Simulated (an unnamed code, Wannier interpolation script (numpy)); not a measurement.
# PbS: Hall response under strain

Aim: follow the Hall conductivities of PbS as the cell is strained.

Calculated with the unnamed code; LDA, plane waves, spinors with spin–orbit coupling; Wannier interpolation.

## (1) Starting point

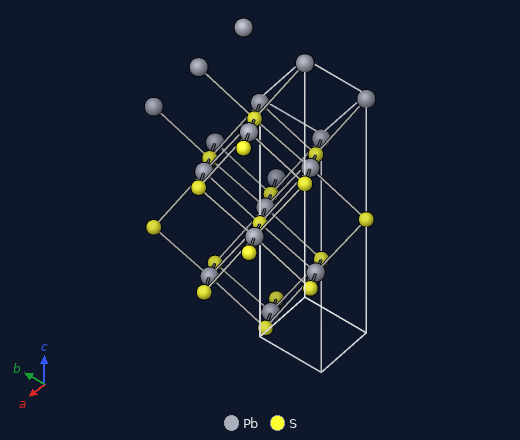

The starting structure, seen from a free direction (lead light grey, sulfur yellow). 2×2×1 cells are drawn. This picture shows the conventional cell, with its axes. Bonds to atoms that aren't drawn are left out. Some periodic images of atoms are drawn too.

The cell is taken from the Materials Project. The cell comes from a database of computed structures and need not be a phase that has been made.

## (2) The state with spin–orbit coupling, the unnamed code

A spin Hall current needs spin–orbit coupling here, so the states are spinors from the start. The run fixes the density and the energy scale for the windows of the Wannier step. A path through the zone is solved too, as a test for the model.

input.yaml reads:

```yaml
crystal:
  lattice:
    - [2.1126617058, 1.2197458045, 3.4519162518]
    - [-2.1126617058, 1.2197458045, 3.4519162518]
    - [0.0, -2.4394916091, 3.4519162518]
  atoms:
    - { symbol: Pb, position: [0.98056578, 0.98056578, 0.98056578] }
    - { symbol: S, position: [0.47503555, 0.47503555, 0.47503555] }
kpoints:
  mp_grid: { grid: [6, 6, 6] }
  band_path:
    path:
      - [0.0, 0.0, 0.0]
      - [0.5, 0.5, 0.5]
      - [0.7500943234, 0.2499056766, 0.5]
      - [0.5, -0.2499056766, 0.2499056766]
      - [0.5, 0.0, 0.0]
      - [0.0, 0.0, 0.0]
    npoints: 15
scf:
  occupations: { method: fermi_dirac, width: 0.05 }
  n_extra_bands: 8
  max_iter: 120
hamiltonian:
  xc: lda
magnetization:
  noncollinear: true
  spin_orbit: true
output:
  write_bands: true
  eigenvalues: true
checkpoint:
  write: ck
```

Command:

```bash
dft run input.yaml --threads 2 --pin off --max-ram 5120MiB --backend cpu --events-out ev --progress --plain --runs-dir out
```

Numbers of over 12 decimals in the logs are rounded to 6 here.

The log of the run:

```text
scf.n_extra_bands = 8 over 20 filled bands (N_el = 20.0): the run solves 28 bands
Engine: dft, aarch64-unknown-linux-gnu
Pseudopotentials: kind: paw_fr
Pseudopotential: Pb, paw_fr, valence charge 14, recommended cutoff 420 eV (normal), Pb.paw#standard-fr
Pseudopotential: S, paw_fr, valence charge 6, recommended cutoff 420 eV (normal), S.paw#standard-fr
Functional definition: SPW92
[...]
k-point 0: bands = [... 16 lower, 5.7429, 5.7429, 5.7455, 5.7455, 11.0050, 11.0050, 13.4721, 13.4721, ... 4 higher]
  k-point 1: bands = [... 16 lower, 5.8002, 5.8003, 6.1430, 6.1708, 10.0344, 10.0941, 11.6629, 11.7626, ... 4 higher]
  k-point 2: bands = [... 16 lower, 5.9452, 5.9453, 6.8940, 6.9502, 8.6207, 8.6258, 9.9504, 9.9988, ... 4 higher]
  k-point 31: bands = [... 16 lower, 6.0455, 6.0455, 7.5028, 7.5028, 7.7607, 7.7607, 9.2684, 9.2684, ... 4 higher]
[key lines of the parts left out:]
SCF converged after 7 iterations
Magnetization: |M| = 0.0000 μB,  M = (+0.0000, +0.0000, +0.0000) μB
Free energy (F): -12509.585557 eV
Fermi energy:    7.634408 eV
```

Elapsed: 13 s, on 2 threads of Arm Neoverse V1, shared host; peak memory 0.46 GiB.

This step gave:

| Quantity | Value |
| --- | --- |
| Fermi energy | 7.634 eV |
| gap, the smaller of mesh and path | 0.033 eV |

The run, held to time reversal, converged; its Fermi energy lies at 7.63 eV on this program's zero.

## (3) Wannier functions

Hall sums need up to millions of k-points, far too many to solve directly. Wannier functions carry the Hamiltonian from a coarse mesh to any point. States in the frozen window are kept exactly on the mesh, and the wide outer window gives the s and p orbitals states to project on.

Trial orbitals: Pb 6s, Pb 6p, S 3s and S 3p (16 spinor functions). The windows are counted from the Fermi energy of the run before: outer to 10.9 eV above it, frozen to 2.2 eV.

input.yaml, the sections that differ from step 2:

```yaml
kpoints:
  mp_grid: { grid: [6, 6, 6] }
checkpoint:
  read: ck
output:
  wannier:
    kmesh: [4, 4, 4]
    projections:
      - { species: Pb, l: s, shell: 6 }
      - { species: Pb, l: p, shell: 6 }
      - { species: S, l: s, shell: 3 }
      - { species: S, l: p, shell: 3 }
    seedname: w
    disentanglement: { window: [-5.82, 18.5], frozen_window: [-5.82, 9.85] }
# crystal, scf, hamiltonian, magnetization: as in step 2
```

The log of the run:

```text
[...]
Crystal: 2 atoms, lattice volume = 53.372 Å³
Basis set: ecut = 420 eV, 1037 PW (Γ)
Bands: 28, of which v1, the nominal top of the filled ones, is band 20 counted from 1 (19 counted from 0)
Symmetry: 6 space group operations + 6 with time reversal
[...]
k-points: 32 of 216 (time reversal used)
Projection manifold: j_resolved (fully-relativistic pseudo-atomic orbitals)
[...]
k-point 0: bands = [... 16 lower, 5.7429, 5.7429, 5.7455, 5.7455, 11.0050, 11.0050, 13.4721, 13.4721, ... 4 higher]
  k-point 1: bands = [... 16 lower, 5.8002, 5.8003, 6.1431, 6.1709, 10.0344, 10.0941, 11.6629, 11.7626, ... 4 higher]
  k-point 2: bands = [... 16 lower, 5.9453, 5.9453, 6.8940, 6.9502, 8.6207, 8.6258, 9.9504, 9.9988, ... 4 higher]
  k-point 31: bands = [... 16 lower, 6.0455, 6.0455, 7.5028, 7.5028, 7.7607, 7.7607, 9.2684, 9.2684, ... 4 higher]
[key lines of the parts left out:]
SCF converged after 2 iterations
Magnetization: |M| = 0.0000 μB,  M = (+0.0000, +0.0000, +0.0000) μB
Free energy (F): -12509.585557 eV
Fermi energy:    7.634415 eV
```

Elapsed: 12 s, on 2 threads; peak memory 0.44 GiB; 22 s of CPU time.

The run warns that some states missed the solver's threshold; the test on the path below shows whether that reached the model.

The run wrote the overlaps, projections and energies for the next step.

## (4) Berry-phase sums

Now the model is summed over the zone. Several meshes show the convergence; the finer ones use the symmetry of the state to skip equivalent points.

A script picks the subspace from the projections, lowers the spread by a short descent, and takes spin and orbital operators from the orthonormalised projections. Pairs of states closer than 0.02 eV are damped in the spin and orbital sums (the key broadening serves the optics alone). Meshes are rounded to multiples of the Wannier mesh, and the results are averaged over the point group, which imposes its zeros and equalities. The tops of the windows are set anew from the energies on the Wannier mesh. 

berry.in reads:

```
seed = w
model = projections
fermi_energy = 7.61697
temperature = 300
threads = 2
meshes = 28 28 28  60 60 60  92 92 92
reduce_mesh = true
outer_window = -5.82 16.80
frozen_window = -5.82 10.10
subspace_iterations = 15
spread_steps = 150
start = atomic
broadening = 0.05
plane = -0.5 -0.5 -0.0  1 0 0  0 1 0
plane_points = 61
bands_file = bands.tsv
path = 0 0 0  0.5 0.5 0.5  0.75009432 0.24990568 0.5  0.5 -0.24990568 0.24990568  0.5 -0 -0  0 0 0
check_window = 1.52
```

Command:

```bash
python berry.py berry.in
```

The log of the run:

```text
Wannier interpolation of Berry-phase quantities

 bands 40, functions 16, k-points 64 (4 4 4), neighbours 8
 states in the outer window: 18 to 26; frozen: 10 to 14
 subspace: Omega_I = 21.8694 A^2 after 13 iterations; least singular value of the projections 5.51e-01; spread descent 150 steps; share on the trial orbitals 0.9988
 total spread 27.1446 A^2
   n      centre (A)                     spread (A^2)
   1   -0.2541    0.4734    9.8377     2.2254
   2    0.2252    0.5004    9.8168     2.1670
   3   -0.1902    0.0396   10.7491     2.2089
   4    0.1747    0.0435   10.7738     2.1556
   5    0.6612    0.0369   10.1197     2.1128
   6   -0.6053    0.0283   10.1287     2.2799
[...]
sums are averaged over 12 operations of the point group (6 with time reversal)

 bands on the path within 1.52 eV of the Fermi level: miss against the run's own, r.m.s. 32.9 meV, largest 104 meV (364 levels)
 model ready after 3 s

 anomalous Hall conductivity at the Fermi level (S/cm)
   mesh            T = 0: yz          zx          xy    |  T: yz          zx          xy       seconds   points summed
   28   28   28          0.0         0.0         0.0  |         0.0         0.0         0.0       7.3     21952
   60   60   60          0.0         0.0         0.0  |         0.0         0.0         0.0       7.2     22016
   92   92   92          0.0         0.0         0.0  |         0.0         0.0         0.0      24.0     73984
 mesh 28 28 28: spin Hall z:xy x:yz y:zx     195.5     200.9     204.9; orbital      95.8      91.6      83.9; Nernst   0.000   0.000   0.000
 mesh 60 60 60: spin Hall z:xy x:yz y:zx     198.9     208.4     211.7; orbital      89.9      92.4      82.2; Nernst   0.000   0.000   0.000
 mesh 92 92 92: spin Hall z:xy x:yz y:zx     196.1     206.8     209.1; orbital      92.9      91.9      83.6; Nernst   0.000   0.000   0.000
 largest part removed by the averaging on the shifted mesh 28 28 28 (noise of model and mesh): ahc 11, shc 9, ohc 7

 at the Fermi level, T = 300 K: states below 10.000, density of states 0.006 /eV a cell
[...]
plasma energies xx yy zz (eV):    0.182    0.182    0.173
[...]
spin Hall conductivity ((hbar/e) S/cm); rows current, columns field
   x         3.1        0.0        0.0
             0.0       -3.1      206.8
             0.0     -209.1        0.0
   y         0.0       -3.1     -206.8
            -3.1        0.0        0.0
           209.1        0.0        0.0
   z         0.0      196.1        0.0
          -196.1        0.0        0.0
             0.0        0.0        0.0
 orbital (atom-centred) Hall conductivity ((hbar/e) S/cm); rows current, columns field
   x         4.2        0.0        0.0
             0.0       -4.2       91.9
             0.0      -83.6        0.0
   y         0.0       -4.2      -91.9
            -4.2        0.0        0.0
            83.6        0.0        0.0
   z         0.0       92.9        0.0
           -92.9        0.0        0.0
             0.0        0.0        0.0
 Berry curvature dipole D_ab:   0.0000   0.0080   0.0000  -0.0080   0.0000   0.0000   0.0000   0.0000   0.0000

[...]
curvature map on 61 x 61 points: largest |Omega| x y z (A^2)      683.2      400.3      758.6

 done after 42 s
```

Run time: 43 s. Hardware: 2 threads; peak memory 0.12 GiB; 80 s of CPU time.

The model follows the run's bands within 1.52 eV of the Fermi energy to 33 meV r.m.s. and 104 meV at worst, inside the 50 and 400 meV that were set as limits.

On the meshes from coarse to fine the spin Hall component z:xy at 300 K reads 196, 199 and 196 (hbar/e) S/cm. The last step changes it by about 1 %, so at the Fermi energy the sum has settled for this model.

T = 300 K, mesh [92, 92, 92]. Spin Hall conductivity against shift of the Fermi energy, zero at the neutral filling; values in (hbar/e) S/cm:

```csv
shift of the Fermi energy (eV),z:xy,x:yz,y:zx
-1.50,37.3,314,288
-1.25,40.2,274,253
-1.00,128,178,207
-0.75,334,121,199
-0.50,282,166,331
-0.25,164,139,209
0.00,196,207,209
0.25,154,122,129
0.50,143,91.8,78.7
0.75,130,86.2,43.7
1.00,165,72.2,85.6
1.25,118,93.4,121
1.50,88.4,108,117
```

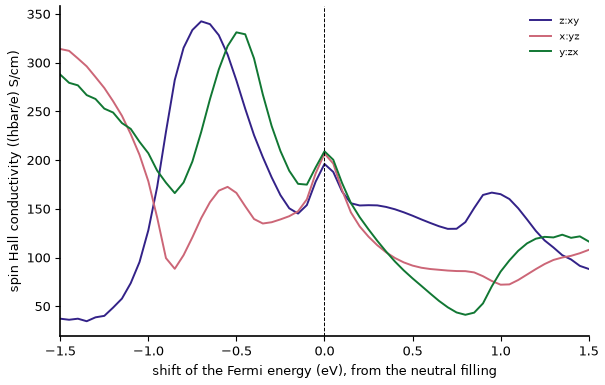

Spin Hall conductivity, plotted against shift of the Fermi energy.

## (5) SCF on spinors, the unnamed code

The cell is changed (axial strain +0.080, counted from the unstrained cell), and the chain is run anew.

The cell differs from the one that the last finished run ended in (a 4.227 → 4.406 Å, b 4.227 → 4.406 Å, c 4.227 → 4.406 Å, α 60.0 → 55.0°, β 60.0 → 55.0°, γ 60.0 → 55.0°).

input.yaml, the sections that differ from step 3:

```yaml
crystal:
  lattice:
    - [2.03290967, 1.17370095, 3.72806955]
    - [-2.03290967, 1.17370095, 3.72806955]
    - [0.0, -2.3474019, 3.72806955]
  atoms:
    - { symbol: Pb, position: [0.98056578, 0.98056578, 0.98056578] }
    - { symbol: S, position: [0.47503555, 0.47503555, 0.47503555] }
kpoints:
  mp_grid: { grid: [6, 6, 6] }
  band_path:
    path:
      - [0.0, 0.0, 0.0]
      - [-0.5, -0.5, -0.5]
      - [-0.4999999989, -0.2327444766, -0.7672555245]
      - [-0.2327444749, 0.2327444762, -0.5000000013]
      - [9.0e-10, -1.0e-10, -0.5000000008]
      - [0.0, 0.0, 0.0]
    npoints: 15
output:
  write_bands: true
  eigenvalues: true
checkpoint:
  write: ck
# scf, hamiltonian, magnetization: as in step 3
```

Command:

```bash
dft run input.yaml --threads 2 --pin off --max-ram 5120MiB --backend cpu --events-out ev --progress --plain --runs-dir out
```

The log of the run:

```text
[...]
Crystal: 2 atoms, lattice volume = 53.372 Å³
Basis set: ecut = 420 eV, 1027 PW (Γ)
Bands: 28, of which v1, the nominal top of the filled ones, is band 20 counted from 1 (19 counted from 0)
Symmetry: 6 space group operations + 6 with time reversal
[...]
k-points: 32 of 216 (time reversal used)
Projection manifold: j_resolved (fully-relativistic pseudo-atomic orbitals)
[...]
k-point 0: bands = [... 16 lower, 5.8922, 5.8922, 6.0711, 6.0711, 11.0420, 11.0420, 13.3540, 13.3540, ... 4 higher]
  k-point 1: bands = [... 16 lower, 5.9625, 5.9779, 6.2338, 6.2570, 9.9686, 10.0448, 11.6071, 11.7455, ... 4 higher]
  k-point 2: bands = [... 16 lower, 6.0635, 6.0692, 6.7463, 6.8167, 8.3912, 8.3999, 9.8329, 9.9012, ... 4 higher]
  k-point 31: bands = [... 16 lower, 6.3630, 6.3630, 7.9906, 7.9906, 8.1982, 8.1982, 9.8906, 9.8906, ... 4 higher]
[key lines of the parts left out:]
SCF converged after 7 iterations
Magnetization: |M| = 0.0000 μB,  M = (+0.0000, +0.0000, +0.0000) μB
Free energy (F): -12509.525038 eV
Fermi energy:    7.494150 eV
```

Wall time 12 s (2 threads); peak memory 0.46 GiB.

Read from the output:

```yaml
fermi_energy: 7.494 eV
```

The run, held to time reversal, converged; its Fermi energy lies at 7.49 eV on this program's zero.

## (6) Overlaps and projections

The Wannier step is made anew for this run.

Trial orbitals: Pb 6s, Pb 6p, S 3s and S 3p (16 spinor functions). The windows are counted from the Fermi energy of the run before: outer to 11.1 eV above it, frozen to 2.3 eV.

input.yaml, the sections that differ from step 5:

```yaml
kpoints:
  mp_grid: { grid: [6, 6, 6] }
checkpoint:
  read: ck
output:
  wannier:
    kmesh: [4, 4, 4]
    projections:
      - { species: Pb, l: s, shell: 6 }
      - { species: Pb, l: p, shell: 6 }
      - { species: S, l: s, shell: 3 }
      - { species: S, l: p, shell: 3 }
    seedname: w
    disentanglement: { window: [-5.79, 18.58], frozen_window: [-5.79, 9.78] }
# crystal, scf, hamiltonian, magnetization: as in step 5
```

The log of the run:

```text
[...]
Crystal: 2 atoms, lattice volume = 53.372 Å³
Basis set: ecut = 420 eV, 1027 PW (Γ)
Bands: 28, of which v1, the nominal top of the filled ones, is band 20 counted from 1 (19 counted from 0)
Symmetry: 6 space group operations + 6 with time reversal
[...]
k-points: 32 of 216 (time reversal used)
Projection manifold: j_resolved (fully-relativistic pseudo-atomic orbitals)
[...]
k-point 0: bands = [... 16 lower, 5.8922, 5.8922, 6.0711, 6.0711, 11.0420, 11.0420, 13.3540, 13.3540, ... 4 higher]
  k-point 1: bands = [... 16 lower, 5.9625, 5.9779, 6.2338, 6.2570, 9.9687, 10.0447, 11.6071, 11.7455, ... 4 higher]
  k-point 2: bands = [... 16 lower, 6.0635, 6.0693, 6.7463, 6.8167, 8.3912, 8.3999, 9.8329, 9.9012, ... 4 higher]
  k-point 31: bands = [... 16 lower, 6.3630, 6.3630, 7.9906, 7.9906, 8.1981, 8.1981, 9.8906, 9.8906, ... 4 higher]
[key lines of the parts left out:]
SCF converged after 3 iterations
Magnetization: |M| = 0.0000 μB,  M = (+0.0000, +0.0000, +0.0000) μB
Free energy (F): -12509.525038 eV
Fermi energy:    7.494158 eV
```

Run time: 12 s. Hardware: 2 threads; peak memory 0.45 GiB; 23 s of CPU time.

The run warns that some states missed the solver's threshold; the test on the path below shows whether that reached the model.

The run wrote the overlaps, projections and energies for the next step.

## (7) Sums over the zone

The script again builds its own model from the overlaps and sums it.

berry.in reads:

```
seed = w
model = projections
fermi_energy = 7.49415
temperature = 300
threads = 2
electrons = 10
meshes = 28 28 28  64 64 64  92 92 92
reduce_mesh = true
outer_window = -5.79 16.91
frozen_window = -5.79 10.03
subspace_iterations = 15
spread_steps = 150
start = atomic
broadening = 0.05
plane = -0.0 -0.5 -0.5  0 1 0  0 0 1
plane_points = 61
node_window = 0.2
node_mesh = 14
bands_file = bands.tsv
path = 0 0 0  -0.5 -0.5 -0.5  -0.5 -0.23274448 -0.76725552  -0.23274447 0.23274448 -0.5  9e-10 -1e-10 -0.5  0 0 0
check_window = 1.5
```

Command:

```bash
python berry.py berry.in
```

The log of the run:

```text
Wannier interpolation of Berry-phase quantities

 bands 40, functions 16, k-points 64 (4 4 4), neighbours 8
 states in the outer window: 18 to 28; frozen: 10 to 14
 subspace: Omega_I = 21.7442 A^2 after 11 iterations; least singular value of the projections 5.52e-01; spread descent 150 steps; share on the trial orbitals 0.9981
 total spread 27.0360 A^2
   n      centre (A)                     spread (A^2)
   1   -0.1701    0.0538   11.5653     2.1505
   2   -0.1833    0.0501   11.5448     2.1932
   3   -0.2390    0.5003   10.6116     2.1204
   4   -0.2647    0.4787   10.6286     2.1679
   5    0.6120    0.0291   10.9430     2.2733
   6    0.6598    0.0360   10.9370     2.1367
[...]
sums are averaged over 12 operations of the point group (6 with time reversal)
 Fermi level of the model for 10 electrons at 300 K: 7.6014 eV (+107 meV from the typed one)

 bands on the path within 1.5 eV of the Fermi level: miss against the run's own, r.m.s. 30.8 meV, largest 145 meV (464 levels)
 model ready after 8 s

 anomalous Hall conductivity at the Fermi level (S/cm)
   mesh            T = 0: yz          zx          xy    |  T: yz          zx          xy       seconds   points summed
   28   28   28          0.0         0.0         0.0  |         0.0         0.0         0.0       5.3     21952
   64   64   64          0.0         0.0         0.0  |         0.0         0.0         0.0       6.5     26688
   92   92   92          0.0         0.0         0.0  |         0.0         0.0         0.0      17.8     73984
 mesh 28 28 28: spin Hall z:xy x:yz y:zx     229.4     127.1     129.9; orbital     104.7     -36.0     206.4; Nernst   0.000   0.000   0.000
 mesh 64 64 64: spin Hall z:xy x:yz y:zx     225.0     124.8     124.2; orbital     104.9     -37.8     201.7; Nernst   0.000   0.000   0.000
 mesh 92 92 92: spin Hall z:xy x:yz y:zx     225.8     126.1     124.4; orbital     104.8     -37.8     201.3; Nernst   0.000   0.000   0.000
 largest part removed by the averaging on the shifted mesh 28 28 28 (noise of model and mesh): ahc 3, shc 28, ohc 26

 at the Fermi level, T = 300 K: states below 10.000, density of states 0.141 /eV a cell
[...]
plasma energies xx yy zz (eV):    1.159    1.159    1.237
[...]
spin Hall conductivity ((hbar/e) S/cm); rows current, columns field
   x        18.8        0.0        0.0
             0.0      -18.8      126.1
             0.0     -124.4        0.0
   y         0.0      -18.8     -126.1
           -18.8        0.0        0.0
           124.4        0.0        0.0
   z         0.0      225.8        0.0
          -225.8        0.0        0.0
             0.0        0.0        0.0
 orbital (atom-centred) Hall conductivity ((hbar/e) S/cm); rows current, columns field
   x        93.5        0.0        0.0
             0.0      -93.5      -37.8
             0.0     -201.3        0.0
   y         0.0      -93.5       37.8
           -93.5        0.0        0.0
           201.3        0.0        0.0
   z         0.0      104.8        0.0
          -104.8        0.0        0.0
             0.0        0.0        0.0
 Berry curvature dipole D_ab:   0.0000  -0.0014   0.0000   0.0014   0.0000   0.0000   0.0000   0.0000   0.0000

[...]
curvature map on 61 x 61 points: largest |Omega| x y z (A^2)       55.5       54.6       44.9

 touching points of neighbouring bands within 0.2 eV: 8 found (1 s; the search isn't exhaustive)
    k (fractional)              lower band  E-EF (eV)  Chern number
   0.4233   0.3514   0.4059        9      -0.165 line or unresolved
   0.2912   0.4485   0.2826        9      -0.178 line or unresolved
  -0.4876  -0.4474   0.4455        9      -0.079 line or unresolved
   0.0253   0.0247  -0.4966       11      -0.064 line or unresolved
   0.0000  -0.5000   0.0000       11      -0.084 line or unresolved
  -0.4988   0.0139   0.0141       11      -0.077 line or unresolved
  -0.3526   0.0364   0.0969       11       0.165 line or unresolved
  -0.0663  -0.0601   0.4787       11       0.099 line or unresolved

 done after 39 s
```

Elapsed: 39 s, on 2 threads; peak memory 0.13 GiB; 73 s of CPU time.

Counting electrons on the dense mesh moves the Fermi energy by +107 meV from the typed one; the mesh and smearing of the self-consistent run and the miss of the model all enter. All sums of the script use the moved value.

The model follows the run's bands within 1.5 eV of the Fermi energy to 31 meV r.m.s. and 145 meV at worst, inside the 50 and 400 meV that were set as limits.

On the meshes from coarse to fine the spin Hall component z:xy at 300 K reads 229, 225 and 226 (hbar/e) S/cm. The last step changes it by under 1 %, so at the Fermi energy the sum has settled for this model.

[end of part 1 of 2]

[Logs and program files are shortened in this print: banners, set-up blocks, solver, clock and traceback lines can be left out without a mark of their own.]

[Logs are printed without paths, hosts, clocks, repeated set-up lines and the standing remarks that a program may print on its own settings, such as how far it seeks lower states.]

[Hosts, paths, dates, database ids (printed as entryN), source tags and the programs' standing remarks are cut or masked in the printed files.]

[Where a cell is said to come from a database of computed structures, the database is the Materials Project.]

[Lattice constants of own cells that a recipe calls measured were typed without a cited source.]
